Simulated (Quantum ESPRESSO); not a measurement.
Band-structure run, with input and output: BiS (part 1 of 2)

System: BiS (C2/m, 4 atoms in the cell).
Method: Kohn-Sham DFT of a periodic cell, LDA, PseudoDojo 0.4.1 SR LDA standard, no spin polarisation (Quantum ESPRESSO 7.5).

The structure derives from a Materials Project entry.

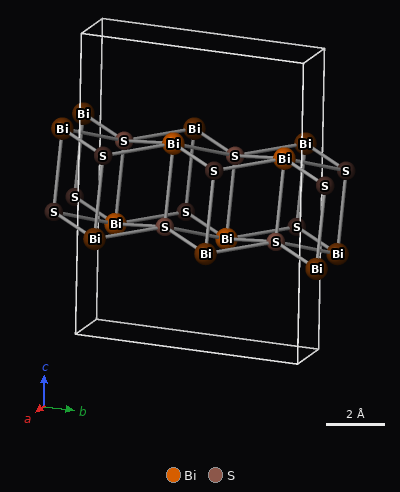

The structure (ball-and-stick view of the 1 × 2 repeat of the cell, with the vacuum cut short, seen slightly off an axis; neighbours outside the cell are drawn fainter). An atom can appear more than once, as a periodic image. Near neighbours in the periodic cell (some may lie outside the picture): Bi has 5 S at 2.71 to 3.07 Å; S has 5 Bi at 2.71 to 3.07 Å.

### Summary

- outcome: converged
- space group (tolerance 0.01 Å): C2/m (12)
- electrons treated: 42
- free energy: −5060.0801 eV
- Fermi energy: 4.150 eV
- gap on the k-point mesh: none (metallic)
- pressure: −2.15 GPa
- largest force (length of the vector): 0.299 eV/Å
- hardware: 2 threads of Intel Xeon (Granite Rapids), 192 GiB of memory available, shared host
- wall time: 3.2 min (CPU time 6.2 min)
- peak memory: 0.52 GiB

### Notes

Spin–orbit coupling is left out, which matters for Bi.

### The input
```
&CONTROL
  calculation = 'scf'
  prefix = 'pwscf'
  outdir = './tmp'
  pseudo_dir = './pseudo'
  tprnfor = .true.
  tstress = .true.
  disk_io = 'low'
/
&SYSTEM
  ibrav = 0
  celldm(1) = 8
  nat = 4
  ntyp = 2
  ecutwfc = 70
  nbnd = 30
  occupations = 'smearing'
  smearing = 'fd'
  degauss = 0.00367493
/
&ELECTRONS
  conv_thr = 8d-10
  electron_maxstep = 120
  mixing_beta = 0.5
/
ATOMIC_SPECIES
Bi   208.9804 Bi.upf
S     32.0600 S.upf
CELL_PARAMETERS alat
  0.6725317959039  -0.6624708940164   0.0000000000000
  0.6725317959039   0.6624708940164   0.0000000000000
 -0.3917135332534   0.0000000000000   2.5807115685682
ATOMIC_POSITIONS crystal
Bi     0.8108250000    0.8108250000    0.6572910000
Bi     0.1891750000    0.1891750000    0.3427090000
S      0.2663910000    0.2663910000    0.6144050000
S      0.7336090000    0.7336090000    0.3855950000
K_POINTS automatic
7 7 3 0 0 0
```

### File bands.in
```
&CONTROL
  calculation = 'bands'
  prefix = 'pwscf'
  outdir = './tmp'
  pseudo_dir = './pseudo'
  disk_io = 'low'
  verbosity = 'high'
/
&SYSTEM
  ibrav = 0
  celldm(1) = 8
  nat = 4
  ntyp = 2
  ecutwfc = 70
  nbnd = 30
  occupations = 'smearing'
  smearing = 'fd'
  degauss = 0.00367493
/
&ELECTRONS
  conv_thr = 1d-08
  electron_maxstep = 120
  mixing_beta = 0.5
  diago_full_acc = .true.
  startingwfc = 'random'
/
ATOMIC_SPECIES
Bi   208.9804 Bi.upf
S     32.0600 S.upf
CELL_PARAMETERS alat
  0.6725317959039  -0.6624708940164   0.0000000000000
  0.6725317959039   0.6624708940164   0.0000000000000
 -0.3917135332534   0.0000000000000   2.5807115685682
ATOMIC_POSITIONS crystal
Bi     0.8108250000    0.8108250000    0.6572910000
Bi     0.1891750000    0.1891750000    0.3427090000
S      0.2663910000    0.2663910000    0.6144050000
S      0.7336090000    0.7336090000    0.3855950000
K_POINTS crystal
60
 0.0000000000  0.0000000000  0.0000000000 1
-0.0500000000 -0.0500000000  0.0000000000 1
-0.1000000000 -0.1000000000  0.0000000000 1
-0.1500000000 -0.1500000000  0.0000000000 1
-0.2000000000 -0.2000000000  0.0000000000 1
-0.2500000000 -0.2500000000  0.0000000000 1
-0.3000000000 -0.3000000000  0.0000000000 1
-0.3500000000 -0.3500000000  0.0000000000 1
-0.4000000000 -0.4000000000  0.0000000000 1
-0.4500000000 -0.4500000000  0.0000000000 1
-0.5000000000 -0.5000000000  0.0000000000 1
-0.5082581923 -0.5082581923  0.2135868934 1
-0.5000000000 -0.5000000000  0.5000000000 1
-0.5210255226 -0.4789744774  0.5000000000 1
-0.4789744774  0.4789744774  0.5000000000 1
-0.4257550911  0.4257550911  0.5000000000 1
-0.3725357047  0.3725357047  0.5000000000 1
-0.3193163183  0.3193163183  0.5000000000 1
-0.2660969319  0.2660969319  0.5000000000 1
-0.2128775455  0.2128775455  0.5000000000 1
-0.1596581591  0.1596581591  0.5000000000 1
-0.1064387728  0.1064387728  0.5000000000 1
-0.0532193864  0.0532193864  0.5000000000 1
 0.0000000000  0.0000000000  0.5000000000 1
-0.0491741808 -0.0491741808  0.5286413107 1
-0.0983483615 -0.0983483615  0.5572826213 1
-0.1475225423 -0.1475225423  0.5859239320 1
-0.1966967231 -0.1966967231  0.6145652426 1
-0.2458709039 -0.2458709039  0.6432065533 1
-0.2950450846 -0.2950450846  0.6718478640 1
-0.3442192654 -0.3442192654  0.7004891746 1
-0.3933934462 -0.3933934462  0.7291304853 1
-0.4425676269 -0.4425676269  0.7577717959 1
-0.4917418077 -0.4917418077  0.7864131066 1
-0.5000000000 -0.5000000000  0.0000000000 1
-0.5018352817 -0.4981647183  0.0000000000 1
-0.4981647183  0.4981647183  0.0000000000 1
-0.4428130829  0.4428130829  0.0000000000 1
-0.3874614476  0.3874614476  0.0000000000 1
-0.3321098122  0.3321098122  0.0000000000 1
-0.2767581768  0.2767581768  0.0000000000 1
-0.2214065415  0.2214065415  0.0000000000 1
-0.1660549061  0.1660549061  0.0000000000 1
-0.1107032707  0.1107032707  0.0000000000 1
-0.0553516354  0.0553516354  0.0000000000 1
 0.0000000000  0.0000000000  0.0000000000 1
-0.0833333333  0.0000000000  0.0000000000 1
-0.1666666667  0.0000000000  0.0000000000 1
-0.2500000000  0.0000000000  0.0000000000 1
-0.3333333333  0.0000000000  0.0000000000 1
-0.4166666667  0.0000000000  0.0000000000 1
-0.5000000000  0.0000000000  0.0000000000 1
-0.5000000000  0.0000000000  0.5000000000 1
-0.4285714286  0.0000000000  0.4285714286 1
-0.3571428571  0.0000000000  0.3571428571 1
-0.2857142857  0.0000000000  0.2857142857 1
-0.2142857143  0.0000000000  0.2142857143 1
-0.1428571429  0.0000000000  0.1428571429 1
-0.0714285714  0.0000000000  0.0714285714 1
 0.0000000000  0.0000000000  0.0000000000 1
```

Run as:
```bash
OMP_NUM_THREADS=1 mpirun -n 2 pw.x -nk 2 -in pw.in > pw.out
OMP_NUM_THREADS=1 mpirun -n 2 pw.x -nk 2 -in bands.in > bands.out
```

### What the program printed
```
This program is part of the open-source Quantum ESPRESSO suite
     for quantum simulation of materials; please cite
         "P. Giannozzi et al., J. Phys.:Condens. Matter 21 395502 (2009);
         "P. Giannozzi et al., J. Phys.:Condens. Matter 29 465901 (2017);
         "P. Giannozzi et al., J. Chem. Phys. 152 154105 (2020);
          URL
     in publications or presentations arising from this work. More details at

     Message from routine setup:
     using ibrav=0 with symmetry is DISCOURAGED, use correct ibrav instead

     K-points division:     npool     =       2
     Subspace diagonalization in iterative solution of the eigenvalue problem:
     a serial algorithm will be used

     G-vector sticks info
     --------------------
     sticks:   dense  smooth     PW     G-vecs:    dense   smooth      PW
     Sum        1273    1273    353                93101    93101   13989

     Using Slab Decomposition

     bravais-lattice index     =            0
     lattice parameter (alat)  =       8.0000  a.u.
     unit-cell volume          =    1177.3865 (a.u.)^3
     number of atoms/cell      =            4
     number of atomic types    =            2
     number of electrons       =        42.00
     number of Kohn-Sham states=           30
     kinetic-energy cutoff     =      70.0000  Ry
     charge density cutoff     =     280.0000  Ry
     scf convergence threshold =      8.0E-10
     mixing beta               =       0.5000
     number of iterations used =            8  plain     mixing
     Exchange-correlation= SLA  PW   NOGX NOGC
                           (   1   4   0   0   0   0   0)

     celldm(1)=   8.000000  celldm(2)=   0.000000  celldm(3)=   0.000000
     celldm(4)=   0.000000  celldm(5)=   0.000000  celldm(6)=   0.000000

     crystal axes: (cart. coord. in units of alat)
               a(1) = (   0.672532  -0.662471   0.000000 )
               a(2) = (   0.672532   0.662471   0.000000 )
               a(3) = (  -0.391714   0.000000   2.580712 )

     reciprocal axes: (cart. coord. in units 2 pi/alat)
               b(1) = (  0.743459 -0.754750  0.112846 )
               b(2) = (  0.743459  0.754750  0.112846 )
               b(3) = ( -0.000000  0.000000  0.387490 )

     PseudoPot. # 1 for Bi read from file:
     Bi.upf
     Pseudo is Norm-conserving + core correction, Zval = 15.0
     Generated using ONCVPSP code by D. R. Hamann
     Using radial grid of 1454 points,  6 beta functions with:
                l(1) =   0
                l(2) =   0
                l(3) =   1
                l(4) =   1
                l(5) =   2
                l(6) =   2

     PseudoPot. # 2 for S  read from file:
     S.upf
     Pseudo is Norm-conserving + core correction, Zval =  6.0
     Generated using ONCVPSP code by D. R. Hamann
     Using radial grid of 1132 points,  6 beta functions with:
                l(1) =   0
                l(2) =   0
                l(3) =   1
                l(4) =   1
                l(5) =   2
                l(6) =   2

     atomic species   valence    mass     pseudopotential
     Bi               15.00   208.98040     Bi( 1.00)
     S                 6.00    32.06000     S ( 1.00)

      4 Sym. Ops., with inversion, found

   Cartesian axes

     site n.     atom                  positions (alat units)
         1        Bi     tau(   1) = (   0.8331414  -0.0000000   1.6962785  )
         2        Bi     tau(   2) = (   0.1202087  -0.0000000   0.8844331  )
         3        S      tau(   3) = (   0.1176421  -0.0000000   1.5856021  )
         4        S      tau(   4) = (   0.8357080  -0.0000000   0.9951095  )

     number of k points=    44  Fermi-Dirac smearing, width (Ry)=  0.0037
                       cart. coord. in units 2pi/alat
        k(    1) = (   0.0000000   0.0000000   0.0000000), wk =   0.0136054
        k(    2) = (   0.0000000   0.0000000   0.1291633), wk =   0.0272109
        k(    3) = (   0.1062085   0.1078214   0.0161209), wk =   0.0544218
        k(    4) = (   0.1062085   0.1078214   0.1452842), wk =   0.0544218
        k(    5) = (   0.1062085   0.1078214  -0.1130425), wk =   0.0544218
        k(    6) = (   0.2124169   0.2156429   0.0322417), wk =   0.0544218
        k(    7) = (   0.2124169   0.2156429   0.1614051), wk =   0.0544218
        k(    8) = (   0.2124169   0.2156429  -0.0969216), wk =   0.0544218
        k(    9) = (   0.3186254   0.3234643   0.0483626), wk =   0.0544218
        k(   10) = (   0.3186254   0.3234643   0.1775259), wk =   0.0544218
        k(   11) = (   0.3186254   0.3234643  -0.0808008), wk =   0.0544218
        k(   12) = (   0.2124169   0.0000000   0.0322417), wk =   0.0272109
        k(   13) = (   0.2124169   0.0000000   0.1614051), wk =   0.0272109
        k(   14) = (   0.2124169   0.0000000  -0.0969216), wk =   0.0272109
        k(   15) = (   0.3186254   0.1078214   0.0483626), wk =   0.0544218
        k(   16) = (   0.3186254   0.1078214   0.1775259), wk =   0.0544218
        k(   17) = (   0.3186254   0.1078214  -0.0808008), wk =   0.0544218
        k(   18) = (   0.4248339   0.2156429   0.0644834), wk =   0.0544218
        k(   19) = (   0.4248339   0.2156429   0.1936468), wk =   0.0544218
        k(   20) = (   0.4248339   0.2156429  -0.0646799), wk =   0.0544218
        k(   21) = (  -0.2124169  -0.4312858  -0.0322417), wk =   0.0544218
        k(   22) = (  -0.2124169  -0.4312858   0.0969216), wk =   0.0544218
        k(   23) = (  -0.2124169  -0.4312858  -0.1614051), wk =   0.0544218
        k(   24) = (  -0.1062085  -0.3234643  -0.0161209), wk =   0.0544218
        k(   25) = (  -0.1062085  -0.3234643   0.1130425), wk =   0.0544218
        k(   26) = (  -0.1062085  -0.3234643  -0.1452842), wk =   0.0544218
        k(   27) = (  -0.0000000  -0.2156429  -0.0000000), wk =   0.0272109
        k(   28) = (  -0.0000000  -0.2156429   0.1291633), wk =   0.0544218
        k(   29) = (   0.4248339   0.0000000   0.0644834), wk =   0.0272109
        k(   30) = (   0.4248339   0.0000000   0.1936468), wk =   0.0272109
        k(   31) = (   0.4248339   0.0000000  -0.0646799), wk =   0.0272109
        k(   32) = (   0.5310423   0.1078214   0.0806043), wk =   0.0544218
        k(   33) = (   0.5310423   0.1078214   0.2097677), wk =   0.0544218
        k(   34) = (   0.5310423   0.1078214  -0.0485590), wk =   0.0544218
        k(   35) = (  -0.1062085  -0.5391072  -0.0161209), wk =   0.0544218
        k(   36) = (  -0.1062085  -0.5391072   0.1130425), wk =   0.0544218
        k(   37) = (  -0.1062085  -0.5391072  -0.1452842), wk =   0.0544218
        k(   38) = (   0.0000000  -0.4312858  -0.0000000), wk =   0.0272109
        k(   39) = (   0.0000000  -0.4312858   0.1291633), wk =   0.0544218
        k(   40) = (   0.6372508  -0.0000000   0.0967252), wk =   0.0272109
        k(   41) = (   0.6372508  -0.0000000   0.2258885), wk =   0.0272109
        k(   42) = (   0.6372508  -0.0000000  -0.0324382), wk =   0.0272109
        k(   43) = (  -0.0000000  -0.6469287  -0.0000000), wk =   0.0272109
        k(   44) = (  -0.0000000  -0.6469287   0.1291633), wk =   0.0544218

     Dense  grid:    93101 G-vectors     FFT dimensions: (  45,  45, 120)

     Initial potential from superposition of free atoms

     starting charge      41.9986, renormalised to      42.0000
     Starting wfcs are   26 randomized atomic wfcs +    4 random wfcs

     Self-consistent Calculation

     iteration #  1     ecut=    70.00 Ry     beta= 0.50
     Davidson diagonalization with overlap
     ethr =  1.00E-02,  avg # of iterations =  6.2

     Threshold (ethr) on eigenvalues was too large:
     Diagonalizing with lowered threshold

     Davidson diagonalization with overlap
     ethr =  4.74E-04,  avg # of iterations =  3.0

     total energy              =    -371.83804350 Ry
     estimated scf accuracy    <       0.19712769 Ry

     iteration #  2     ecut=    70.00 Ry     beta= 0.50
     Davidson diagonalization with overlap
     ethr =  4.69E-04,  avg # of iterations =  4.1

     total energy              =    -371.88274955 Ry
     estimated scf accuracy    <       0.12684069 Ry

     iteration #  3     ecut=    70.00 Ry     beta= 0.50
     Davidson diagonalization with overlap
     ethr =  3.02E-04,  avg # of iterations =  2.0

     total energy              =    -371.90810296 Ry
     estimated scf accuracy    <       0.00629813 Ry

     iteration #  4     ecut=    70.00 Ry     beta= 0.50
     Davidson diagonalization with overlap
     ethr =  1.50E-05,  avg # of iterations =  4.9

     total energy              =    -371.90898082 Ry
     estimated scf accuracy    <       0.00060743 Ry

     iteration #  5     ecut=    70.00 Ry     beta= 0.50
     Davidson diagonalization with overlap
     ethr =  1.45E-06,  avg # of iterations =  4.1

     total energy              =    -371.90901651 Ry
     estimated scf accuracy    <       0.00003763 Ry

     iteration #  6     ecut=    70.00 Ry     beta= 0.50
     Davidson diagonalization with overlap
     ethr =  8.96E-08,  avg # of iterations =  2.1

     total energy              =    -371.90902509 Ry
     estimated scf accuracy    <       0.00000136 Ry

     iteration #  7     ecut=    70.00 Ry     beta= 0.50
     Davidson diagonalization with overlap
     ethr =  3.24E-09,  avg # of iterations =  2.9

     total energy              =    -371.90902537 Ry
     estimated scf accuracy    <       0.00000014 Ry

     iteration #  8     ecut=    70.00 Ry     beta= 0.50
     Davidson diagonalization with overlap
     ethr =  3.25E-10,  avg # of iterations =  2.8

     total energy              =    -371.90902541 Ry
     estimated scf accuracy    <          8.8E-09 Ry

     iteration #  9     ecut=    70.00 Ry     beta= 0.50
     Davidson diagonalization with overlap
     ethr =  2.09E-11,  avg # of iterations =  3.2

     End of self-consistent calculation

          k = 0.0000 0.0000 0.0000 ( 11595 PWs)   bands (ev):

   -19.4486 -19.4463 -19.4243 -19.4213 -19.3497 -19.3416 -19.3345 -19.3265
   -19.3219 -19.3183 -11.0663 -10.0279  -5.8317  -4.8404  -1.0861  -0.4537
    -0.3620   0.3409   0.4246   2.1538   3.0242   5.3937   6.3897   7.1668
     7.4069   7.7595   7.8798   8.0747   9.0461  10.0226

          k = 0.0000 0.0000 0.1292 ( 11611 PWs)   bands (ev):

   -19.4486 -19.4463 -19.4243 -19.4213 -19.3497 -19.3416 -19.3345 -19.3265
   -19.3219 -19.3183 -11.0662 -10.0280  -5.8318  -4.8400  -1.0835  -0.4537
    -0.3620   0.3409   0.4244   2.1454   2.9730   5.6378   6.3903   7.1630
     7.4054   7.6590   7.8635   8.0738   9.0499   9.2612

          k = 0.1062 0.1078 0.0161 ( 11629 PWs)   bands (ev):

   -19.4434 -19.4413 -19.4276 -19.4248 -19.3463 -19.3394 -19.3345 -19.3279
   -19.3215 -19.3190 -10.9142  -9.8894  -6.2154  -5.2136  -1.1265  -0.2537
    -0.2003   0.5447   0.8203   2.1167   3.0477   5.2833   6.0758   6.3380
     6.8826   7.2648   7.8461   8.3715   9.3946  10.1048

          k = 0.1062 0.1078 0.1453 ( 11606 PWs)   bands (ev):

   -19.4434 -19.4413 -19.4276 -19.4248 -19.3463 -19.3394 -19.3345 -19.3279
   -19.3215 -19.3190 -10.9141  -9.8895  -6.2156  -5.2133  -1.1235  -0.2539
    -0.2007   0.5446   0.8202   2.1151   2.9894   5.4023   6.2058   6.3617
     6.8700   7.2720   7.7461   8.3685   9.1510   9.6021

          k = 0.1062 0.1078-0.1130 ( 11627 PWs)   bands (ev):

   -19.4434 -19.4413 -19.4276 -19.4248 -19.3463 -19.3394 -19.3345 -19.3279
   -19.3215 -19.3190 -10.9141  -9.8895  -6.2155  -5.2134  -1.1244  -0.2539
    -0.2004   0.5446   0.8203   2.1158   3.0026   5.3831   6.1808   6.3308
     6.8675   7.2635   7.8437   8.2416   9.4280   9.5588

          k = 0.2124 0.2156 0.0322 ( 11625 PWs)   bands (ev):

   -19.4356 -19.4330 -19.4322 -19.4306 -19.3415 -19.3358 -19.3328 -19.3315
   -19.3196 -19.3173 -10.4760  -9.5174  -7.0742  -6.1159  -0.8856   0.2442
     0.2960   0.9647   1.5481   1.6877   3.4795   4.1881   5.2726   5.5305
     5.7679   6.0585   7.9265   9.2714  10.0250  10.5781

          k = 0.2124 0.2156 0.1614 ( 11618 PWs)   bands (ev):
```
